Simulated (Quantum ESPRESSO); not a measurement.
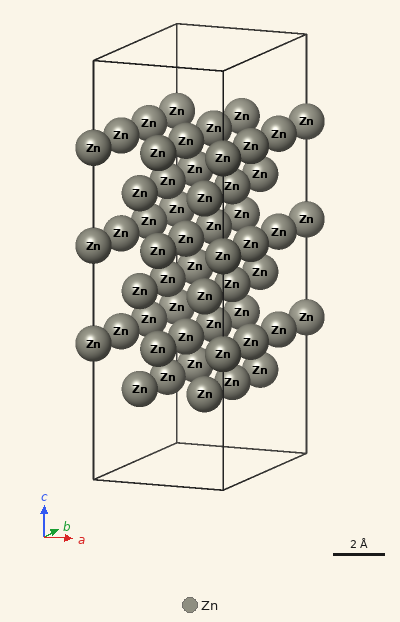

The structure as given in the input (spheres-only view of the 2 × 3 repeat of the cell, with the vacuum cut short, seen slightly off an axis). An atom can appear more than once, as a periodic image.

**Workfunction calculation of Zn (part 1 of 2)**

- system: Zn (slab, 6 atoms in the cell)
- method: Kohn-Sham DFT of a periodic cell, PBE, unnamed-code NC SR PBE, no spin polarisation (Quantum ESPRESSO 7.5)

The structure derives from a Materials Project entry.

### The program's output
```
This program is part of the open-source Quantum ESPRESSO suite
     for quantum simulation of materials; please cite
         "P. Giannozzi et al., J. Phys.:Condens. Matter 21 395502 (2009);
         "P. Giannozzi et al., J. Phys.:Condens. Matter 29 465901 (2017);
         "P. Giannozzi et al., J. Chem. Phys. 152 154105 (2020);
          URL
     in publications or presentations arising from this work. More details at

     Message from routine setup:
     using ibrav=0 with symmetry is DISCOURAGED, use correct ibrav instead

     K-points division:     npool     =       2
     Subspace diagonalization in iterative solution of the eigenvalue problem:
     a serial algorithm will be used

     G-vector sticks info
     --------------------
     sticks:   dense  smooth     PW     G-vecs:    dense   smooth      PW
     Sum         749     749    221               134773   134773   21961

     Using Slab Decomposition

     bravais-lattice index     =            0
     lattice parameter (alat)  =       8.0000  a.u.
     unit-cell volume          =    1293.3687 (a.u.)^3
     number of atoms/cell      =            6
     number of atomic types    =            1
     number of electrons       =       120.00
     number of Kohn-Sham states=           76
     kinetic-energy cutoff     =      84.0000  Ry
     charge density cutoff     =     336.0000  Ry
     scf convergence threshold =      6.0E-09
     mixing beta               =       0.3000
     number of iterations used =            8  local-TF  mixing
     Exchange-correlation= PBE
                           (   1   4   3   4   0   0   0)

     celldm(1)=   8.000000  celldm(2)=   0.000000  celldm(3)=   0.000000
     celldm(4)=   0.000000  celldm(5)=   0.000000  celldm(6)=   0.000000

     crystal axes: (cart. coord. in units of alat)
               a(1) = (   0.656352   0.000000   0.000000 )
               a(2) = (   0.000000   0.656352   0.000000 )
               a(3) = (   0.000000   0.000000   5.863792 )

     reciprocal axes: (cart. coord. in units 2 pi/alat)
               b(1) = (  1.523572  0.000000  0.000000 )
               b(2) = (  0.000000  1.523572  0.000000 )
               b(3) = (  0.000000  0.000000  0.170538 )

     PseudoPot. # 1 for Zn read from file:
     Zn.upf
     Pseudo is Norm-conserving + core correction, Zval = 20.0
    unnamed make-channels, of a published file: Generated using ONCVPSP code by D. R.
     Using radial grid of 1326 points,  7 beta functions with:
                l(1) =   0
                l(2) =   0
                l(3) =   1
                l(4) =   1
                l(5) =   2
                l(6) =   2
                l(7) =   3

     atomic species   valence    mass     pseudopotential
     Zn               20.00    65.38000     Zn( 1.00)

     16 Sym. Ops., with inversion, found ( 8 have fractional translation)

   Cartesian axes

     site n.     atom                  positions (alat units)
         1        Zn     tau(   1) = (   0.3281761   0.3281761   1.7716182  )
         2        Zn     tau(   2) = (   0.0000000   0.0000000   2.2357293  )
         3        Zn     tau(   3) = (   0.3281761   0.3281761   2.6998404  )
         4        Zn     tau(   4) = (   0.0000000   0.0000000   3.1639514  )
         5        Zn     tau(   5) = (   0.3281761   0.3281761   3.6280625  )
         6        Zn     tau(   6) = (   0.0000000   0.0000000   4.0921736  )

     number of k points=    21  Fermi-Dirac smearing, width (Ry)=  0.0037
                       cart. coord. in units 2pi/alat
        k(    1) = (   0.0000000   0.0000000   0.0000000), wk =   0.0200000
        k(    2) = (   0.0000000   0.1523572   0.0000000), wk =   0.0800000
        k(    3) = (   0.0000000   0.3047145   0.0000000), wk =   0.0800000
        k(    4) = (   0.0000000   0.4570717   0.0000000), wk =   0.0800000
        k(    5) = (   0.0000000   0.6094289   0.0000000), wk =   0.0800000
        k(    6) = (   0.0000000  -0.7617862   0.0000000), wk =   0.0400000
        k(    7) = (   0.1523572   0.1523572   0.0000000), wk =   0.0800000
        k(    8) = (   0.1523572   0.3047145   0.0000000), wk =   0.1600000
        k(    9) = (   0.1523572   0.4570717   0.0000000), wk =   0.1600000
        k(   10) = (   0.1523572   0.6094289   0.0000000), wk =   0.1600000
        k(   11) = (   0.1523572  -0.7617862   0.0000000), wk =   0.0800000
        k(   12) = (   0.3047145   0.3047145   0.0000000), wk =   0.0800000
        k(   13) = (   0.3047145   0.4570717   0.0000000), wk =   0.1600000
        k(   14) = (   0.3047145   0.6094289   0.0000000), wk =   0.1600000
        k(   15) = (   0.3047145  -0.7617862   0.0000000), wk =   0.0800000
        k(   16) = (   0.4570717   0.4570717   0.0000000), wk =   0.0800000
        k(   17) = (   0.4570717   0.6094289   0.0000000), wk =   0.1600000
        k(   18) = (   0.4570717  -0.7617862   0.0000000), wk =   0.0800000
        k(   19) = (   0.6094289   0.6094289   0.0000000), wk =   0.0800000
        k(   20) = (   0.6094289  -0.7617862   0.0000000), wk =   0.0800000
        k(   21) = (  -0.7617862  -0.7617862   0.0000000), wk =   0.0200000

     Dense  grid:   134773 G-vectors     FFT dimensions: (  32,  32, 288)

     Initial potential from superposition of free atoms

     starting charge     119.9992, renormalised to     120.0000

     negative rho (up, down):  1.171E-05 0.000E+00
     Starting wfcs are   60 randomized atomic wfcs +   16 random wfcs

     Self-consistent Calculation

     iteration #  1     ecut=    84.00 Ry     beta= 0.30
     Davidson diagonalization with overlap
     ethr =  1.00E-02,  avg # of iterations =  6.1

     Threshold (ethr) on eigenvalues was too large:
     Diagonalizing with lowered threshold

     Davidson diagonalization with overlap
     ethr =  9.96E-05,  avg # of iterations =  3.7

     negative rho (up, down):  1.203E-04 0.000E+00

     total energy              =   -2508.10558976 Ry
     estimated scf accuracy    <       0.12374401 Ry

     iteration #  2     ecut=    84.00 Ry     beta= 0.30
     Davidson diagonalization with overlap
     ethr =  1.03E-04,  avg # of iterations =  1.0

     negative rho (up, down):  7.963E-04 0.000E+00

     total energy              =   -2508.07263750 Ry
     estimated scf accuracy    <       0.07003595 Ry

     iteration #  3     ecut=    84.00 Ry     beta= 0.30
     Davidson diagonalization with overlap
     ethr =  5.84E-05,  avg # of iterations =  2.6

     negative rho (up, down):  7.414E-04 0.000E+00

     total energy              =   -2508.08752306 Ry
     estimated scf accuracy    <       0.00267836 Ry

     iteration #  4     ecut=    84.00 Ry     beta= 0.30
     Davidson diagonalization with overlap
     ethr =  2.23E-06,  avg # of iterations =  6.0

     negative rho (up, down):  1.128E-03 0.000E+00

     total energy              =   -2508.08646164 Ry
     estimated scf accuracy    <       0.00548128 Ry

     iteration #  5     ecut=    84.00 Ry     beta= 0.30
     Davidson diagonalization with overlap
     ethr =  2.23E-06,  avg # of iterations =  1.9

     negative rho (up, down):  1.231E-03 0.000E+00

     total energy              =   -2508.08620460 Ry
     estimated scf accuracy    <       0.00091984 Ry

     iteration #  6     ecut=    84.00 Ry     beta= 0.30
     Davidson diagonalization with overlap
     ethr =  7.67E-07,  avg # of iterations =  2.0

     negative rho (up, down):  1.288E-03 0.000E+00

     total energy              =   -2508.08639396 Ry
     estimated scf accuracy    <       0.00005432 Ry

     iteration #  7     ecut=    84.00 Ry     beta= 0.30
     Davidson diagonalization with overlap
     ethr =  4.53E-08,  avg # of iterations =  2.0

     negative rho (up, down):  1.159E-03 0.000E+00

     total energy              =   -2508.08638163 Ry
     estimated scf accuracy    <       0.00005080 Ry

     iteration #  8     ecut=    84.00 Ry     beta= 0.30
     Davidson diagonalization with overlap
     ethr =  4.23E-08,  avg # of iterations =  1.8

     negative rho (up, down):  4.492E-04 0.000E+00

     total energy              =   -2508.08636100 Ry
     estimated scf accuracy    <       0.00001737 Ry

     iteration #  9     ecut=    84.00 Ry     beta= 0.30
     Davidson diagonalization with overlap
     ethr =  1.45E-08,  avg # of iterations =  4.4

     negative rho (up, down):  2.283E-04 0.000E+00

     total energy              =   -2508.08636657 Ry
     estimated scf accuracy    <       0.00001132 Ry

     iteration # 10     ecut=    84.00 Ry     beta= 0.30
     Davidson diagonalization with overlap
     ethr =  9.44E-09,  avg # of iterations =  2.8

     negative rho (up, down):  5.144E-05 0.000E+00

     total energy              =   -2508.08636165 Ry
     estimated scf accuracy    <       0.00000584 Ry

     iteration # 11     ecut=    84.00 Ry     beta= 0.30
     Davidson diagonalization with overlap
     ethr =  4.86E-09,  avg # of iterations =  3.3

     negative rho (up, down):  4.544E-05 0.000E+00

     total energy              =   -2508.08636321 Ry
     estimated scf accuracy    <       0.00000015 Ry

     iteration # 12     ecut=    84.00 Ry     beta= 0.30
     Davidson diagonalization with overlap
     ethr =  1.25E-10,  avg # of iterations =  3.0

     total energy              =   -2508.08636275 Ry
     estimated scf accuracy    <       0.00000027 Ry

     iteration # 13     ecut=    84.00 Ry     beta= 0.30
     Davidson diagonalization with overlap
     ethr =  1.25E-10,  avg # of iterations =  2.5

     total energy              =   -2508.08636283 Ry
     estimated scf accuracy    <       0.00000001 Ry

     iteration # 14     ecut=    84.00 Ry     beta= 0.30
     Davidson diagonalization with overlap
     ethr =  1.04E-11,  avg # of iterations =  1.4

     End of self-consistent calculation

          k = 0.0000 0.0000 0.0000 ( 16873 PWs)   bands (ev):

  -121.6477-121.6464-121.6073-121.6073-121.2978-121.2978 -75.7987 -75.7909
   -75.7909 -75.7886 -75.7866 -75.7866 -75.7545 -75.7543 -75.7500 -75.7500
   -75.7500 -75.7500 -75.4535 -75.4535 -75.4376 -75.4376 -75.4376 -75.4376
    -5.2937  -4.5593  -3.5947  -3.3974  -3.3124  -3.1705  -3.0922  -3.0114
    -3.0002  -2.8419  -2.6931  -2.6931  -2.6350  -2.6271  -2.5432  -2.5432
    -2.3821  -2.3515  -2.3515  -2.3378  -2.3098  -2.2607  -2.1790  -2.1781
    -2.1534  -2.1534  -2.1198  -1.9424  -1.9424  -1.9200  -1.9200  -1.8653
    -1.8651  -1.2161   0.6831   3.0012   4.3149   7.9382   8.6788   9.6247
     9.8586  11.8223  11.9749  13.5042  13.5042  14.3979  14.3979  14.6076
    14.8900  15.7615  15.7615  16.9987

          k = 0.0000 0.1524 0.0000 ( 16815 PWs)   bands (ev):

  -121.6476-121.6464-121.6072-121.6072-121.2977-121.2977 -75.7985 -75.7924
   -75.7907 -75.7882 -75.7877 -75.7866 -75.7544 -75.7543 -75.7510 -75.7510
   -75.7499 -75.7499 -75.4534 -75.4534 -75.4386 -75.4386 -75.4375 -75.4375
    -5.0961  -4.3768  -3.4760  -3.3462  -3.2672  -3.1335  -3.0370  -2.9963
    -2.9254  -2.8140  -2.7143  -2.6795  -2.6077  -2.5950  -2.5628  -2.5526
    -2.4453  -2.3990  -2.3466  -2.3441  -2.2744  -2.2658  -2.2524  -2.2366
    -2.1564  -2.1198  -2.1076  -2.0125  -1.9356  -1.9300  -1.9237  -1.8830
    -1.8784  -0.9763   0.9116   3.2111   4.5786   8.1014   8.8711   9.8085
    10.0466  11.3205  12.0176  12.0213  12.2531  13.3504  13.7516  14.6349
    14.7324  15.0130  15.0752  15.9852

          k = 0.0000 0.3047 0.0000 ( 16815 PWs)   bands (ev):

  -121.6474-121.6463-121.6070-121.6070-121.2976-121.2976 -75.7981 -75.7955
   -75.7902 -75.7901 -75.7881 -75.7867 -75.7543 -75.7543 -75.7537 -75.7536
   -75.7497 -75.7497 -75.4532 -75.4532 -75.4414 -75.4414 -75.4373 -75.4373
    -4.5304  -3.9015  -3.3190  -3.2632  -3.1057  -3.0002  -2.9749  -2.9376
    -2.7649  -2.6914  -2.6804  -2.6482  -2.6083  -2.5847  -2.5768  -2.5002
    -2.4762  -2.4438  -2.3959  -2.3897  -2.3096  -2.2752  -2.2576  -2.2454
    -2.2089  -2.1785  -2.0994  -2.0892  -1.9505  -1.9494  -1.9080  -1.9079
    -1.6890  -0.3635   1.5524   3.8219   5.3312   8.1100   8.6787   8.9369
     9.4644  10.1179  10.4340  10.6256  11.7142  12.6024  12.7241  13.6087
    14.4785  15.3014  15.3314  15.6277

          k = 0.0000 0.4571 0.0000 ( 16851 PWs)   bands (ev):

  -121.6470-121.6462-121.6068-121.6068-121.2974-121.2974 -75.7989 -75.7987
   -75.7922 -75.7894 -75.7886 -75.7869 -75.7571 -75.7570 -75.7541 -75.7540
   -75.7495 -75.7495 -75.4529 -75.4529 -75.4448 -75.4448 -75.4371 -75.4371
    -3.7597  -3.4973  -3.3071  -3.1973  -2.9899  -2.9490  -2.8790  -2.7785
    -2.7038  -2.6576  -2.6428  -2.6388  -2.6347  -2.5297  -2.5193  -2.4787
    -2.4647  -2.4110  -2.3818  -2.3620  -2.3129  -2.3019  -2.2160  -2.1785
    -2.1294  -2.0988  -2.0111  -1.9816  -1.9786  -1.9262  -1.9222  -1.8764
    -0.9483   0.6057   2.5566   4.7932   5.2488   5.9854   6.5228   7.2238
     8.8172   9.4711  10.4227  10.6733  11.4071  11.5731  12.7470  13.5677
    13.7326  14.8920  15.6456  16.2909

          k = 0.0000 0.6094 0.0000 ( 16820 PWs)   bands (ev):

  -121.6466-121.6462-121.6067-121.6067-121.2972-121.2972 -75.8013 -75.8008
   -75.7919 -75.7895 -75.7886 -75.7872 -75.7597 -75.7597 -75.7539 -75.7539
   -75.7493 -75.7493 -75.4527 -75.4527 -75.4476 -75.4476 -75.4369 -75.4369
    -3.4121  -3.4117  -3.2268  -3.1810  -2.9554  -2.8910  -2.7861  -2.7822
    -2.6929  -2.6804  -2.6803  -2.6763  -2.5709  -2.5425  -2.5367  -2.5033
    -2.4281  -2.4125  -2.3862  -2.3259  -2.2397  -2.1919  -2.1588  -2.1280
    -2.0551  -2.0095  -1.9975  -1.9942  -1.9375  -1.9316  -1.2088  -0.6837
     0.3880   1.9281   2.6884   3.2909   4.0689   4.6124   6.1458   6.1500
     8.0716   8.1327  10.3457  10.7570  11.7796  12.2779  12.8667  12.9234
    14.4947  14.9192  15.0518  15.6581

          k = 0.0000-0.7618 0.0000 ( 16868 PWs)   bands (ev):

  -121.6464-121.6464-121.6066-121.6066-121.2972-121.2972 -75.8020 -75.8020
   -75.7908 -75.7908 -75.7878 -75.7878 -75.7607 -75.7607 -75.7539 -75.7539
   -75.7493 -75.7493 -75.4527 -75.4527 -75.4486 -75.4486 -75.4368 -75.4368
    -3.4114  -3.4114  -3.1839  -3.1839  -2.9015  -2.9015  -2.7720  -2.7720
    -2.6990  -2.6990  -2.6851  -2.6851  -2.5595  -2.5595  -2.5328  -2.5328
    -2.3987  -2.3987  -2.3555  -2.3555  -2.1846  -2.1846  -2.1372  -2.1372
    -2.0091  -2.0091  -1.9709  -1.9709  -1.9382  -1.9382   0.4550   0.4550
     1.0736   1.0736   2.2182   2.2182   3.9858   3.9858   5.7842   5.7842
     8.0015   8.0015  10.1467  10.1467  12.5255  12.5255  13.5260  13.5260
    14.4577  14.4577  14.6733  14.6733

          k = 0.1524 0.1524 0.0000 ( 16819 PWs)   bands (ev):

  -121.6475-121.6463-121.6071-121.6071-121.2977-121.2977 -75.7982 -75.7924
   -75.7919 -75.7879 -75.7878 -75.7875 -75.7544 -75.7543 -75.7509 -75.7509
   -75.7509 -75.7509 -75.4533 -75.4533 -75.4386 -75.4386 -75.4386 -75.4386
    -4.9005  -4.1966  -3.3550  -3.2860  -3.2333  -3.1048  -2.9797  -2.9540
    -2.8836  -2.8126  -2.7598  -2.6416  -2.5922  -2.5840  -2.5546  -2.5367
    -2.5207  -2.4122  -2.3611  -2.3595  -2.3252  -2.2826  -2.2402  -2.2252
    -2.1792  -2.1621  -2.1322  -2.0046  -1.9538  -1.9280  -1.9219  -1.9142
    -1.8141  -0.7533   1.1319   3.4176   4.8357   8.2655   9.0635   9.9939
    10.2348  11.3286  11.7584  12.1351  12.2219  12.2404  12.6373  13.3618
    13.7552  14.9281  14.9380  15.2659

          k = 0.1524 0.3047 0.0000 ( 16852 PWs)   bands (ev):

  -121.6473-121.6462-121.6070-121.6070-121.2975-121.2975 -75.7979 -75.7953
   -75.7916 -75.7903 -75.7877 -75.7877 -75.7542 -75.7542 -75.7536 -75.7536
   -75.7508 -75.7508 -75.4531 -75.4531 -75.4413 -75.4413 -75.4384 -75.4384
    -4.3448  -3.7351  -3.2083  -3.1962  -3.0863  -2.9525  -2.9210  -2.9188
    -2.8226  -2.7297  -2.7061  -2.6572  -2.5923  -2.5836  -2.5488  -2.5260
    -2.4922  -2.4378  -2.4037  -2.3858  -2.3364  -2.3254  -2.2531  -2.2344
    -2.2252  -2.1771  -2.1373  -1.9994  -1.9808  -1.9782  -1.9354  -1.9274
    -1.4873  -0.1495   1.7603   4.0212   5.5728   8.3021   8.8461   9.1290
     9.6562  10.3075  10.6147  10.8126  11.8948  12.2257  12.7999  12.8100
    13.0871  13.7642  14.1972  15.4698

          k = 0.1524 0.4571 0.0000 ( 16839 PWs)   bands (ev):

  -121.6469-121.6462-121.6068-121.6068-121.2973-121.2973 -75.7986 -75.7985
   -75.7922 -75.7909 -75.7882 -75.7879 -75.7570 -75.7570 -75.7540 -75.7540
   -75.7506 -75.7505 -75.4529 -75.4529 -75.4447 -75.4447 -75.4381 -75.4381
    -3.6180  -3.3857  -3.2238  -3.1271  -2.9781  -2.9073  -2.8747  -2.8092
    -2.7178  -2.7087  -2.6570  -2.6398  -2.6177  -2.5934  -2.5077  -2.4975
    -2.4684  -2.4355  -2.3848  -2.3776  -2.3301  -2.2589  -2.2205  -2.1602
    -2.1576  -2.0716  -2.0249  -2.0160  -2.0046  -1.9686  -1.9341  -1.6440
    -0.7084   0.8224   2.7603   4.9880   5.4428   6.1820   6.7433   7.4138
     9.0021   9.6393  10.6139  10.8540  11.5874  11.7594  12.9125  13.2701
    13.7640  13.8407  14.0791  14.9750

          k = 0.1524 0.6094 0.0000 ( 16824 PWs)   bands (ev):
```

Timing: the Quantum ESPRESSO run behind this needed 7.6 min of wall time on 2 MPI ranks of Arm Neoverse V1. The host was shared with other jobs, which can slow a run.
